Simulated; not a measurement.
# CH6Cl2Si: geometry relaxation

The run: geometry relaxation of CH6Cl2Si. Method and program: RKS PBE0-D4/def2-TZVP.

The geometry is a transition state displaced along its imaginary mode. The reaction was set up to form Si1–C7 and Cl2–H6 and to break Si1–Cl2 and H6–C7 (atoms counted from 1 in the order of the input); sticks are drawn by distance alone. Figures and captions count atoms from 1; the log counts them from 0 in places.

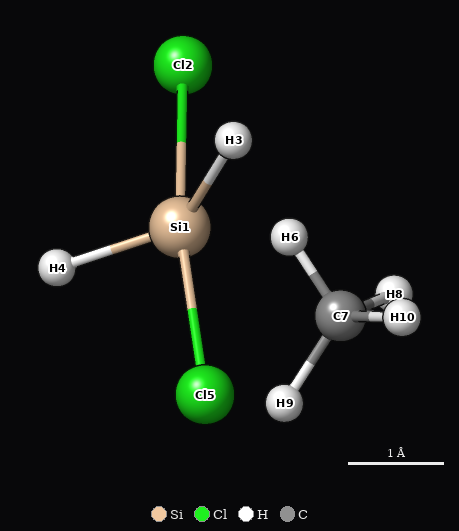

*The structure as given in the input (ball-and-stick view, seen at a tilt; atoms are numbered from 1 in the order of the input).*

Bond lengths as drawn: Cl–Si 2.17 to 2.30 Å, C–H 0.99 to 1.10 Å and H–Si 1.46 Å.

## Input
```yaml
crystal:
  periodic: [false, false, false]
  atoms:
    - {symbol: Si, position_ang: [-0.302716, -0.960195, -0.458007]}
    - {symbol: Cl, position_ang: [0.868502, -1.860272, 1.304693]}
    - {symbol: H, position_ang: [0.745684, -1.424188, -1.362618]}
    - {symbol: H, position_ang: [-1.544499, -1.426837, 0.147689]}
    - {symbol: Cl, position_ang: [-1.299671, 0.238147, -1.969390]}
    - {symbol: H, position_ang: [0.450994, 0.141386, 0.670755]}
    - {symbol: C, position_ang: [0.279207, 1.086127, 0.428716]}
    - {symbol: H, position_ang: [0.835862, 1.476017, 1.287280]}
    - {symbol: H, position_ang: [-0.783416, 1.367666, 0.475967]}
    - {symbol: H, position_ang: [0.750054, 1.362250, -0.525084]}
basis:
  gaussian: {orbitals: def2-TZVP}
hamiltonian: {xc: pbe0, dispersion: d4}
relax: {f_tol: 0.005, max_steps: 200}
```

Hardware: 4 threads of Arm Neoverse V1, 23 GiB of memory available, shared host.

Run as:
```bash
dft run in.yaml --threads 4 --pin off --events-out ev --progress --plain --max-ram 9574MiB
```

## The program's output
```
Functional definition: PBE0
  name "PBE0"
  cite "Adamo & Barone, J. Chem. Phys. 110, 6158 (1999) doi:10.1063/1.478522"
  cite "Perdew, Burke & Ernzerhof, Phys. Rev. Lett. 77, 3865 (1996) doi:10.1103/PhysRevLett.77.3865"
  parent pbe
  parameter a = 0.25
  parameter kappa = 0.804
  parameter beta = 0.06672455060314922
  exchange = (1 - a)*pbe_x(kappa = kappa, mu = beta*pi^2/3) + a*exact_x
  correlation = pbe_c(beta = beta)
1248 factors; their error is unknown
mean field evaluation 1: about -34041.7577 eV, gradient 4.6e1 eV
mean field evaluation 2: about -34041.2621 eV, gradient 4.5e1 eV
mean field evaluation 4: about -34046.2097 eV, gradient 1.8e0 eV
mean field evaluation 8: about -34046.2183 eV, gradient 1.5e-1 eV
mean field evaluation 16: about -34046.3195 eV, gradient 1.3e-4 eV
mean field -34046.31951609 eV, -1251.1791647921 hartree, gradient 7.4e-5 eV, S^2 0.000000; 0 other end points of the search recorded, 0 dependent functions left out
the calculation of the forces begins
reference -34046.31954663 eV, -1251.1791659144 hartree; 30, 30 occupied and 148, 148 virtual orbitals, 1248 factors
relax step   1: F+E_penalty+E_count = -34046.52553908 eV  Δ(F+E_penalty+E_count) = +0.000e0 eV  max|allowed force component| = 5.400e0 eV/Å  Δτ_max = 0.0000 Å  (28 SCF iters, accepted)
these checks for a lower state are left out or cut short: starts, cluster_reference, orbital_swaps, neighbouring_geometries, increment
1248 factors; their error is unknown
mean field -34046.78892589 eV, -1251.1964152842 hartree, gradient 9.2e-6 eV, S^2 0.000000; 0 other end points of the search recorded, 0 dependent functions left out
[... from here on the field's lines of each further geometry are left out, up to the last ...]
relax step   2: F+E_penalty+E_count = -34046.99226609 eV  Δ(F+E_penalty+E_count) = -4.667e-1 eV  max|allowed force component| = 1.911e0 eV/Å  Δτ_max = 0.1362 Å  (30 SCF iters, accepted)
relax step   3: F+E_penalty+E_count = -34047.31380565 eV  Δ(F+E_penalty+E_count) = -3.215e-1 eV  max|allowed force component| = 1.055e0 eV/Å  Δτ_max = 0.1968 Å  (30 SCF iters, accepted)
relax step   4: F+E_penalty+E_count = -34047.72830130 eV  Δ(F+E_penalty+E_count) = -4.145e-1 eV  max|allowed force component| = 1.756e0 eV/Å  Δτ_max = 0.1977 Å  (36 SCF iters, accepted)
relax step   5: F+E_penalty+E_count = -34048.19219780 eV  Δ(F+E_penalty+E_count) = -4.639e-1 eV  max|allowed force component| = 1.397e0 eV/Å  Δτ_max = 0.1978 Å  (35 SCF iters, accepted)
relax step   6: F+E_penalty+E_count = -34048.57256373 eV  Δ(F+E_penalty+E_count) = -3.804e-1 eV  max|allowed force component| = 1.009e0 eV/Å  Δτ_max = 0.2000 Å  (28 SCF iters, accepted)
relax step   7: F+E_penalty+E_count = -34048.86900172 eV  Δ(F+E_penalty+E_count) = -2.964e-1 eV  max|allowed force component| = 4.002e-1 eV/Å  Δτ_max = 0.1950 Å  (29 SCF iters, accepted)
relax step   8: F+E_penalty+E_count = -34049.03689743 eV  Δ(F+E_penalty+E_count) = -1.679e-1 eV  max|allowed force component| = 5.317e-1 eV/Å  Δτ_max = 0.1933 Å  (28 SCF iters, accepted)
relax step   9: F+E_penalty+E_count = -34049.12349295 eV  Δ(F+E_penalty+E_count) = -8.660e-2 eV  max|allowed force component| = 2.811e-1 eV/Å  Δτ_max = 0.1984 Å  (29 SCF iters, accepted)
relax step  10: F+E_penalty+E_count = -34049.16420993 eV  Δ(F+E_penalty+E_count) = -4.072e-2 eV  max|allowed force component| = 1.875e-1 eV/Å  Δτ_max = 0.1940 Å  (27 SCF iters, accepted)
relax step  11: F+E_penalty+E_count = -34049.17324832 eV  Δ(F+E_penalty+E_count) = -9.038e-3 eV  max|allowed force component| = 8.100e-2 eV/Å  Δτ_max = 0.1548 Å  (29 SCF iters, accepted)
relax step  12: F+E_penalty+E_count = -34049.17381544 eV  Δ(F+E_penalty+E_count) = -5.671e-4 eV  max|allowed force component| = 1.223e-2 eV/Å  Δτ_max = 0.0272 Å  (29 SCF iters, accepted)
relax step  13: F+E_penalty+E_count = -34049.17390216 eV  Δ(F+E_penalty+E_count) = -8.672e-5 eV  max|allowed force component| = 1.343e-3 eV/Å  Δτ_max = 0.0132 Å  (28 SCF iters, accepted)
relax step  14: F+E_penalty+E_count = -34049.17395541 eV  Δ(F+E_penalty+E_count) = -5.325e-5 eV  max|allowed force component| = 7.612e-3 eV/Å  Δτ_max = 0.0223 Å  (29 SCF iters, accepted)
relax step  15: F+E_penalty+E_count = -34049.17396187 eV  Δ(F+E_penalty+E_count) = -6.456e-6 eV  max|allowed force component| = 3.434e-3 eV/Å  Δτ_max = 0.0051 Å  (21 SCF iters, accepted)
relax step  16: F+E_penalty+E_count = -34049.17397140 eV  Δ(F+E_penalty+E_count) = -9.538e-6 eV  max|allowed force component| = 2.638e-3 eV/Å  Δτ_max = 0.0105 Å  (28 SCF iters, accepted)
the calculation of the forces begins
reference -34049.01204848 eV, -1251.2781135324 hartree; 30, 30 occupied and 148, 148 virtual orbitals, 1248 factors
relax step  17: F+E_penalty+E_count = -34049.17398182 eV  Δ(F+E_penalty+E_count) = -1.041e-5 eV  max|allowed force component| = 4.608e-3 eV/Å  Δτ_max = 0.0151 Å  (28 SCF iters, accepted)
```

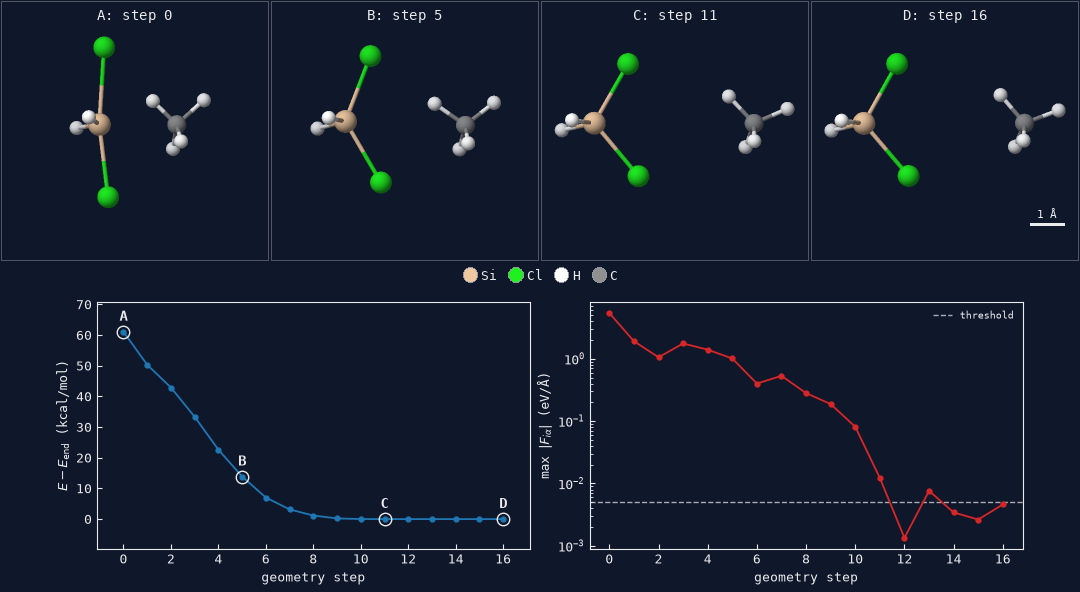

*Frames of the relaxation (ball-and-stick view, seen on its broad side) above the curves, on which the letters mark them (the first geometry is step 0 here and step 1 in the log).*

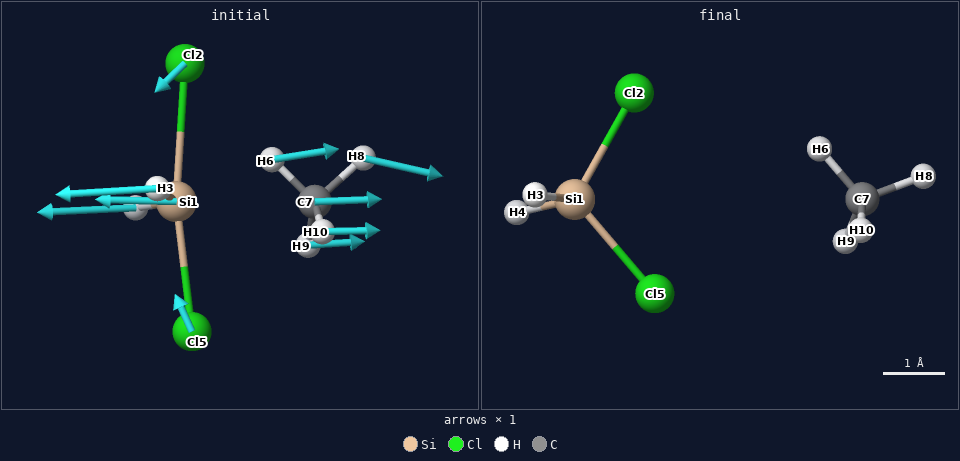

*Before (left) and after (right) the relaxation, at one scale (ball-and-stick view, seen on its broad side). The teal arrows give the displacements, at true length.*

The largest move after the best rigid fit is that of H3, 1.69 Å. Largest moves by element: H 1.69 Å, Si 1.36 Å, C 1.13 Å, Cl 0.71 Å. Among the contacts that change: Si1–Cl2 2.300 → 2.041 Å, Si1–Cl5 2.171 → 2.039 Å, H6–C7 0.990 → 1.089 Å, Si1–H3 1.460 → 1.476 Å. Among the angles that change: Cl2–Si1–Cl5 169.5° → 110.2°, H3–Si1–H4 140.1° → 112.8°, Cl2–Si1–H3 89.1° → 108.4°. The energy falls by 61.1 kcal/mol in 16 geometry steps. The largest force component goes from 5.4 to 0.0046 eV/Å. (Atoms are counted from 1 in the order of the input.)

```
1248 factors; their error is unknown
mean field -34049.01201220 eV, -1251.2781121992 hartree, gradient 2.5e-5 eV, S^2 0.000000; 1 other end points of the search recorded, 0 dependent functions left out
the calculation of the forces begins
reference -34049.01204848 eV, -1251.2781135324 hartree; 30, 30 occupied and 148, 148 virtual orbitals, 1248 factors
Total energy: -34049.17401809 eV, -1251.2840658059 hartree
Atom 0 at    -0.613918    -2.193963    -0.934348 Å, force    -0.001462    -0.002592    -0.000698 eV/Å
Atom 1 at     0.512561    -2.082545     0.764053 Å, force     0.001432     0.000458     0.001840 eV/Å
Atom 2 at     0.169519    -2.898471    -1.967322 Å, force    -0.000796     0.000702     0.000710 eV/Å
Atom 3 at    -1.879087    -2.880342    -0.609642 Å, force     0.001421     0.000707    -0.000684 eV/Å
Atom 4 at    -1.049121    -0.321721    -1.615844 Å, force    -0.000574     0.001560    -0.001169 eV/Å
Atom 5 at     0.825213     1.074252     1.218309 Å, force     0.000801    -0.002063     0.001345 eV/Å
Atom 6 at     0.572750     2.076297     0.873738 Å, force    -0.002997    -0.001631    -0.004608 eV/Å
Atom 7 at     1.007614     2.816019     1.545416 Å, force     0.001037     0.002067     0.001409 eV/Å
Atom 8 at    -0.510888     2.189573     0.858025 Å, force     0.000919     0.000343     0.000595 eV/Å
Atom 9 at     0.965359     2.221002    -0.132384 Å, force     0.000220     0.000450     0.001259 eV/Å
Dipole moment:    -0.077046    -0.216818    -0.113831 e Å
```

## Trajectory as extended XYZ (Å, eV, eV/Å), 10 of the 17 frames kept, from step=1 to step=17
```
10
Properties=species:S:1:pos:R:3:forces:R:3 step=1 energy=-34046.52554
Si   -0.3027   -0.9602   -0.4580   -0.0402  -0.7928  -0.1364
Cl    0.8685   -1.8603    1.3047   -0.3498   0.1019  -0.5117
H     0.7457   -1.4242   -1.3626    0.0190  -0.1291  -0.1381
H    -1.5445   -1.4268    0.1477   -0.1634  -0.1445  -0.0112
Cl   -1.2997    0.2381   -1.9694    0.2417  -0.2200   0.3682
H     0.4510    0.1414    0.6708    1.0527  -4.7178   1.5997
C     0.2792    1.0861    0.4287   -1.0935   5.4002  -1.5863
H     0.8359    1.4760    1.2873   -0.0270   0.2083  -0.0716
H    -0.7834    1.3677    0.4760    0.5590   0.0962   0.0052
H     0.7501    1.3622   -0.5251   -0.1986   0.1976   0.4822
10
Properties=species:S:1:pos:R:3:forces:R:3 step=3 energy=-34047.31381
Si   -0.3233   -1.1756   -0.4922   -0.2065  -0.8415  -0.2993
Cl    0.7880   -1.9542    1.1957   -0.0287   0.2449  -0.0243
H     0.6704   -1.7015   -1.4448   -0.1647  -0.0888  -0.0852
H    -1.5967   -1.6915    0.0405    0.0041  -0.1046  -0.1618
Cl   -1.2423    0.1403   -1.8899    0.2612   0.0876   0.3733
H     0.4780    0.1857    0.6930   -0.2593   1.0546  -0.3655
C     0.3113    1.2898    0.4758    0.6123  -0.2368   0.7991
H     0.8723    1.6857    1.3315   -0.0660   0.1270  -0.0885
H    -0.7225    1.5980    0.5387   -0.1985  -0.1188  -0.0060
H     0.7648    1.6234   -0.4484    0.0459  -0.1235  -0.1417
10
Properties=species:S:1:pos:R:3:forces:R:3 step=5 energy=-34048.19220
Si   -0.4009   -1.5237   -0.6086    0.0257   0.3923   0.0321
Cl    0.7454   -1.8276    1.1405   -0.3535   0.1421  -0.5385
H     0.5377   -2.0372   -1.6046   -0.1478  -0.5006  -0.1658
H    -1.6903   -2.0287   -0.1410   -0.1010  -0.4974  -0.2029
Cl   -1.0987    0.1505   -1.6848    0.2880  -0.5288   0.4465
H     0.4812    0.3801    0.6880   -0.0608   1.3969  -0.0457
C     0.3771    1.4910    0.5744    0.3464  -1.1801   0.4965
H     0.9320    1.9081    1.4178   -0.1132   0.2792  -0.1698
H    -0.6827    1.7272    0.6068    0.0337   0.2349   0.0956
H     0.7993    1.7604   -0.3884    0.0825   0.2615   0.0521
10
Properties=species:S:1:pos:R:3:forces:R:3 step=6 energy=-34048.57256
Si   -0.4339   -1.6376   -0.6591    0.0473   0.2899   0.0628
Cl    0.7087   -1.8384    1.0833   -0.3392   0.2135  -0.5166
H     0.4603   -2.2104   -1.6680   -0.1370  -0.3747  -0.1233
H    -1.7190   -2.1997   -0.2378   -0.0636  -0.3732  -0.1728
Cl   -1.0540    0.1085   -1.6196    0.2470  -0.4931   0.3821
H     0.5117    0.4890    0.7346    0.0247   1.0016   0.0764
C     0.4094    1.5896    0.6237    0.1420  -1.0090   0.2215
H     0.9544    2.0478    1.4503   -0.0993   0.2065  -0.1541
H    -0.6572    1.8090    0.6446    0.0998   0.2554   0.1125
H     0.8196    1.8423   -0.3518    0.0784   0.2831   0.1115
10
Properties=species:S:1:pos:R:3:forces:R:3 step=8 energy=-34049.03690
Si   -0.4997   -1.8532   -0.7595   -0.2370  -0.2292  -0.3569
Cl    0.6138   -1.7984    0.9373    0.1158  -0.0344   0.1750
H     0.3093   -2.5485   -1.7842   -0.0796  -0.0052   0.0447
H    -1.7672   -2.5360   -0.4207    0.0705  -0.0085  -0.0560
Cl   -0.9925   -0.0250   -1.5257    0.0142  -0.1178   0.0192
H     0.5959    0.6858    0.8583    0.0853   0.5317   0.1386
C     0.4746    1.7693    0.7214   -0.0646  -0.4796  -0.0732
H     0.9913    2.3168    1.5105   -0.0534   0.0071  -0.0859
H    -0.5970    1.9749    0.7268    0.0822   0.1639   0.0984
H     0.8714    2.0145   -0.2642    0.0666   0.1720   0.0962
10
Properties=species:S:1:pos:R:3:forces:R:3 step=10 energy=-34049.16421
Si   -0.5828   -2.1010   -0.8871    0.0555   0.1875   0.0740
Cl    0.5426   -1.9138    0.8150   -0.0754  -0.0642  -0.1142
H     0.2272   -2.8077   -1.8981   -0.0338  -0.0264   0.0109
H    -1.8378   -2.7917   -0.5343    0.0183  -0.0297  -0.0254
Cl   -1.0568   -0.2521   -1.6260    0.0241  -0.1307   0.0376
H     0.7196    0.9268    1.0600    0.0066   0.0180   0.0083
C     0.5427    1.9756    0.8279   -0.0016  -0.0217  -0.0027
H     1.0310    2.6022    1.5732   -0.0028   0.0289  -0.0038
H    -0.5299    2.1660    0.8301   -0.0071   0.0191   0.0150
H     0.9442    2.1958   -0.1606    0.0162   0.0190   0.0002
10
Properties=species:S:1:pos:R:3:forces:R:3 step=12 energy=-34049.17382
Si   -0.6088   -2.1856   -0.9264    0.0013   0.0122   0.0005
Cl    0.5158   -2.0551    0.7721   -0.0004  -0.0064  -0.0002
H     0.1796   -2.8929   -1.9535   -0.0011  -0.0034  -0.0003
H    -1.8710   -2.8749   -0.5973   -0.0001  -0.0032  -0.0008
Cl   -1.0523   -0.3202   -1.6221   -0.0005  -0.0036  -0.0004
H     0.7943    1.0448    1.1688    0.0011   0.0005   0.0017
C     0.5681    2.0665    0.8666   -0.0015   0.0010  -0.0022
H     1.0236    2.7660    1.5670    0.0003   0.0025   0.0005
H    -0.5122    2.2092    0.8585    0.0005   0.0002   0.0004
H     0.9629    2.2423   -0.1337    0.0003   0.0002   0.0006
10
Properties=species:S:1:pos:R:3:forces:R:3 step=13 energy=-34049.17390
Si   -0.6100   -2.1890   -0.9284   -0.0006  -0.0013  -0.0009
Cl    0.5149   -2.0670    0.7704    0.0009  -0.0012   0.0013
H     0.1765   -2.8958   -1.9573   -0.0003  -0.0004  -0.0006
H    -1.8732   -2.8776   -0.6013   -0.0005  -0.0005  -0.0005
Cl   -1.0505   -0.3214   -1.6191   -0.0001   0.0010  -0.0001
H     0.8001    1.0524    1.1778    0.0006   0.0013   0.0009
C     0.5692    2.0710    0.8682    0.0001  -0.0005   0.0001
H     1.0212    2.7775    1.5639   -0.0003   0.0013  -0.0004
H    -0.5117    2.2085    0.8589    0.0001   0.0002   0.0001
H     0.9636    2.2416   -0.1331    0.0001   0.0002   0.0001
10
Properties=species:S:1:pos:R:3:forces:R:3 step=15 energy=-34049.17396
Si   -0.6127   -2.1960   -0.9324   -0.0001  -0.0025   0.0002
Cl    0.5132   -2.0851    0.7666    0.0003   0.0009   0.0003
H     0.1711   -2.9006   -1.9649    0.0001   0.0005  -0.0002
H    -1.8779   -2.8824   -0.6083   -0.0002   0.0004   0.0000
Cl   -1.0474   -0.3237   -1.6141   -0.0002   0.0013  -0.0004
H     0.8126    1.0670    1.1973   -0.0008   0.0034  -0.0011
C     0.5714    2.0783    0.8716    0.0019  -0.0005   0.0029
H     1.0157    2.8003    1.5567   -0.0018  -0.0023  -0.0028
H    -0.5108    2.2048    0.8595    0.0009  -0.0006   0.0002
H     0.9649    2.2375   -0.1320   -0.0001  -0.0007   0.0009
10
Properties=species:S:1:pos:R:3:forces:R:3 step=17 energy=-34049.17398
Si   -0.6139   -2.1940   -0.9343   -0.0015  -0.0026  -0.0007
Cl    0.5126   -2.0825    0.7641    0.0014   0.0005   0.0018
H     0.1695   -2.8985   -1.9673   -0.0008   0.0007   0.0007
H    -1.8791   -2.8803   -0.6096    0.0014   0.0007  -0.0007
Cl   -1.0491   -0.3217   -1.6158   -0.0006   0.0016  -0.0012
H     0.8252    1.0743    1.2183    0.0008  -0.0021   0.0013
C     0.5727    2.0763    0.8737   -0.0030  -0.0016  -0.0046
H     1.0076    2.8160    1.5454    0.0010   0.0021   0.0014
H    -0.5109    2.1896    0.8580    0.0009   0.0003   0.0006
H     0.9654    2.2210   -0.1324    0.0002   0.0004   0.0013
```

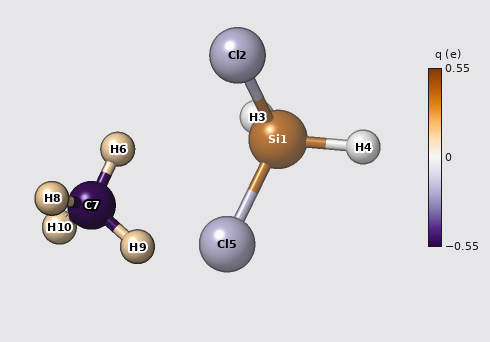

*Mulliken charges, as the colour of each atom (ball-and-stick view, seen at a tilt; atoms are numbered from 1 in the order of the input).*

By element: Si +0.43, Cl −0.21, H 0.00 to +0.13 and C −0.53 e.

## Key numbers

- outcome: converged
- total energy: −34049.1740 eV
- mean-field energy: −34049.0120 eV
- dispersion energy: −0.1620 eV
- SCF solution under orbital rotations: stable
- largest force (length of the vector) at the end: 0.006 eV/Å
- dipole moment: 1.23 D
- wall time: 49 s (CPU time 3.1 min)
- peak memory: 0.46 GiB
